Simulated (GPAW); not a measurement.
# AgBr: convergence and level of theory in optics, part 2 of 2

Settings are changed, step by step, from a base run on AgBr. The cell comes from an older database entry, whose edges can differ from later determinations, mostly by under a per cent.

GPAW 26.7.0; DFT, LDA, plane-wave PAW (GPAW data sets), scalar-relativistic, RPA, optical limit.

So far. Step 7 (ALDA kernel): ε∞ goes from 6.28 to 6.39 and the main peak stays at 4.30 eV, at about the same cost with the bands' step included (this step alone took 11 s, against 9.3 s). Step 8 (Fewer bands): ε∞ goes from 6.28 to 6.15 and the main peak stays at 4.30 eV, at about the same cost with the bands' step included (this step alone took 5.9 s, against 9.3 s).

The database entry behind the starting cell differs from later determinations by our own check (about 0.6 % short of the room-temperature cell), so it need not match the best structure at ambient conditions.

## Step 9: Coarser mesh, 6×6×6

A change of the response mesh tests the sum over the zone.

This step: DFT, LDA, plane-wave PAW (GPAW data sets), scalar-relativistic, bands at fixed density (GPAW 26.7.0).

nscf.py reads:

```python
from ase.dft.bandgap import bandgap
from gpaw import GPAW, FermiDirac

calc = GPAW('gs.gpw').fixed_density(kpts={'size': (6, 6, 6), 'gamma': True}, nbands=43, convergence={'bands': 37},
                                    occupations=FermiDirac(0.001), txt='nscf.txt')
print('gap (eV)', bandgap(calc, output=None)[0])
print('direct gap (eV)', bandgap(calc, direct=True, output=None)[0])
print('top band over the Fermi level (eV)', min(calc.get_eigenvalues(kpt=k)[36] for k in range(len(calc.get_ibz_k_points()))) - calc.get_fermi_level())
calc.write('full.gpw', mode='all')
```

Started as:

```sh
> OMP_NUM_THREADS=1 python nscf.py
```

Numbers of over 12 decimals in the logs are rounded to 6 here.

The program printed:

```text
Diagonalizing LCAO Hamiltonian
Converting LCAO to pw mode
convergence criteria:
- Maximum integral of absolute [eigenst]ate change: 4e-08 eV^2 / valence electron
maximum number of iterations: 150

SCF iterations
|iter     |      energy | eigst |  dens |
|iter:   1||             | +3.35 |       |
|iter:   2||             | +1.88 |       |
|iter:   3||             | +0.87 |       |
[...]
|iter:  13||             | -6.74 |       |
|iter:  14||             | -7.19 |       |
|iter:  15||             | -7.50c|       |
SCF steps: 15
  __  _  _
 | _ |_)|_||  |
 |__||  | ||/\| - 26.7.0

Versions:
  Python: 3.12.14
  ASE:    3.29.0
  Numpy:  2.5.5
  Scipy:  1.18.1
  Libxc:  7.0.0

Input parameters:
  mode=PW(ecut=450.000000),
  convergence={'bands': 37},
  gpts=array([20, 20, 20]),
  kpts=MonkhorstPack(size=(6, 6, 6), gamma=True),
  maxiter=150,
  nbands=43,
  occupations=Occupations(name='fermi-dirac', width=0.001, fixmagmom=False),
  parallel={},
  xc=XC(name='LDA')

--- standard output ---
gap (eV) 0.364833
direct gap (eV) 2.320934
top band over the Fermi level (eV) 31.863380
```

The job ended after 15 s (1 thread of Arm Neoverse V1, shared host; peak memory 0.15 GiB).

Against step 3 (now k-mesh 6×6×6), the gap on the k-mesh stays at 0.36 eV.

## Step 10: Dielectric function on the coarser mesh, 6×6×6

The spectrum is a sum over the zone, so the mesh is the first thing to converge.

This step: DFT, LDA, plane-wave PAW (GPAW data sets), scalar-relativistic, RPA, optical limit (GPAW 26.7.0).

df.py reads:

```python
from gpaw.response.df import DielectricFunction

df = DielectricFunction('full.gpw', frequencies={'type': 'nonlinear', 'domega0': 0.03, 'omega2': 8},
                        ecut=50,
                        eta=0.2,
                        nbands=37,
                        txt='df.txt')
for direction in ['x']:
    df.get_dielectric_function(xc='RPA', direction=direction, filename=f'df_{direction}.csv')
```

Started as:

```sh
> OMP_NUM_THREADS=1 python df.py
```

The program printed:

```text
Using integrator: PointIntegrator
NonLinearFrequencyDescriptor(from 0.000 to 92.916 eV, 534 points)
Nonperiodic BCs:  [False False False]
Using integrator: PointIntegrator
NonLinearFrequencyDescriptor(from 0.000 to 92.916 eV, 534 points)
Nonperiodic BCs:  [False False False]

Calculating chi0 body with:
    Ground state adapter containing:
    Number of spins: 1
    Number of kpoints: 216
    Number of irreducible kpoints: 16
    Number of completely occupied states: 12
    Number of partially occupied states: 12

    Linear response parametrization:
    q_c: [0.0, 0.0, 0.0]
[...]
Calculating chi0 optical extensions with:
    Ground state adapter containing:
    Number of spins: 1
    Number of kpoints: 216
    Number of irreducible kpoints: 16
    Number of completely occupied states: 12
    Number of partially occupied states: 12

    Linear response parametrization:
    Number of frequency points: 534
    Planewave cutoff: 50.0
    Number of bands: 37
    Number of planewaves: 27
    Broadening (eta): 0.2
Integrating chi0 head and wings.

Symmetries of q_c:
    Direct symmetries (Uq -> q): 48
    Indirect symmetries (TUq -> q): 0
In total 48 allowed symmetries.

16 groups of equivalent kpoints. 92.592593% reduction.

Integral kind: spectral function wings
```

Wall time 3.9 s (1 thread); peak memory 0.23 GiB.

Numbers from this step:

* electronic dielectric constant ε∞, mean over x, y and z (by symmetry where fewer were run): 6.515
* centre of weight of the strongest loss peak in the window: 18.56 eV

The sum runs over mesh points 0.32 Å⁻¹ apart with no interpolation, so peaks are partly noise of the mesh, and static values can be far off.

The Im ε has structure finer than the step of the table below, so its rows give means over 2 eV, whole bins alone (the curve runs from 0 to 29.9 eV). Peaks (eV: height): base run 4.3: 10.4; dielectric function on the coarser mesh, 6×6×6 4.5: 11.1, 6.8: 5.28.

The runs together. Table of Im ε by photon energy; means over each step:

| photon energy (eV) | base run | dielectric function on the coarser mesh, 6×6×6 |
| --- | --- | --- |
| 2 | 0.992 | 1.30 |
| 4 | 7.36 | 7.68 |
| 6 | 4.17 | 3.97 |
| 8 | 3.42 | 3.41 |
| 10 | 2.67 | 2.69 |
| 12 | 1.78 | 1.79 |
| 14 | 0.925 | 0.936 |
| 16 | 0.767 | 0.743 |
| 18 | 0.654 | 0.646 |
| 20 | 0.717 | 0.714 |
| 22 | 0.496 | 0.501 |
| 24 | 0.439 | 0.417 |
| 26 | 0.383 | 0.443 |
| 28 | 0.416 | 0.359 |

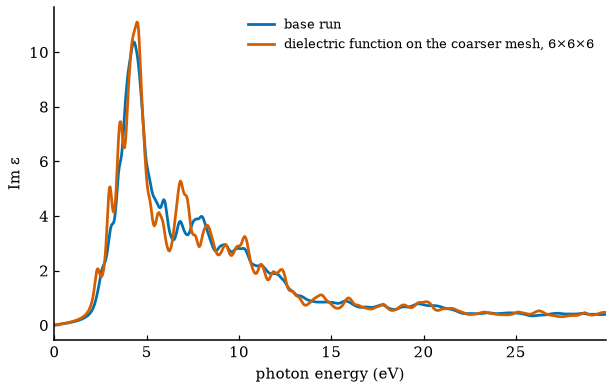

Im ε, plotted against photon energy.

ε∞ goes from 6.28 to 6.51, in 27 % of the base run's time with the bands' step included (this step alone took 3.9 s, against 9.3 s).

## Step 11: Cost and result

Times include the step that made the bands; memory is that of the last step alone.

Times are for 1 thread of Arm Neoverse V1, shared host. The series side by side:

| no. | run | electronic dielectric constant ε∞, mean over x, y and z (by symmetry where fewer were run) | time | memory (GiB) |
| --- | --- | --- | --- | --- |
| 1 | dielectric function, RPA | 6.276 | 69 s | 0.24 |
| 2 | local-field cutoff, 20 eV | 6.276 | 69 s | 0.22 |
| 3 | bootstrap kernel with scissors of 2 eV | 5.613 | 69 s | 0.24 |
| 4 | ALDA kernel | 6.386 | 71 s | 0.51 |
| 5 | fewer bands | 6.148 | 66 s | 0.24 |
| 6 | dielectric function on the coarser mesh, 6×6×6 (k not converged) | 6.515 | 19 s | 0.23 |

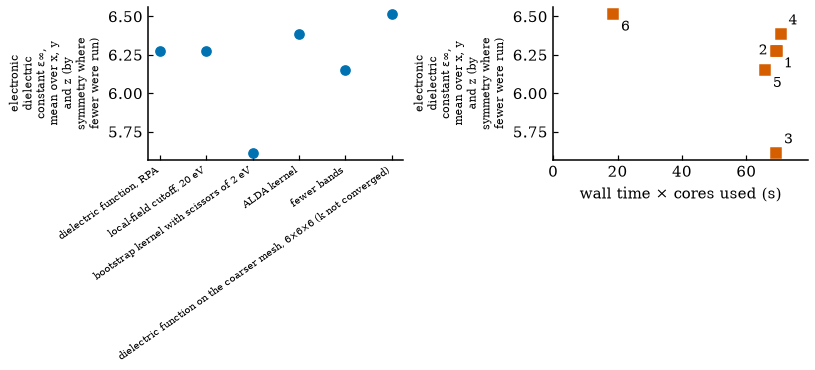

The series as plots; the last panel sets the first result against cost, with the runs numbered as in the table.

## Step 12: Outcome

```
electronic dielectric constant ε∞, mean over x, y and z (by symmetry where fewer were run) (RPA) : 6.28
main peak of Im epsilon, first axis                                                              : 4.30 eV
```

ε∞ moves most in “bootstrap kernel with scissors of 2 eV” (-11 %), “dielectric function on the coarser mesh, 6×6×6” (+4 %) and “fewer bands” (-2 %). It changes by under 1 % in “local-field cutoff, 20 eV”. On the mesh the gap is 0.36 eV and the least direct gap 2.32 eV, so on this mesh the band edges lie at different points. Across the runs of step 11 the electronic dielectric constant ε∞, mean over x, y and z (by symmetry where fewer were run) runs from 5.61 (bootstrap kernel with scissors of 2 eV) to 6.51 (dielectric function on the coarser mesh, 6×6×6 (k not converged)), while the wall time spans a factor of 3.8. In the base spectrum excitons and phonon-assisted transitions are missing; LDA gaps are as a rule too small, which pulls the onset down and ε∞ up. Long-range and bootstrap kernels model the attraction of electron and hole only roughly. The sum runs over mesh points, so small or evenly spaced maxima can still be ripples of the mesh. In this version of GPAW the matrix elements of the optical limit are incomplete, which can lower ε − 1 by up to a tenth where first-row anions or d states rule, and shift it by more in d metals.

[Machine, clock and banner lines and Python warnings are left out of the logs.]

[Logs are printed without paths, hosts, clocks, repeated set-up lines and the standing remarks that a program may print on its own settings, such as how far it seeks lower states.]

[Hosts, paths, dates, database ids (printed as entryN), source tags and the programs' standing remarks are cut or masked in the printed files.]
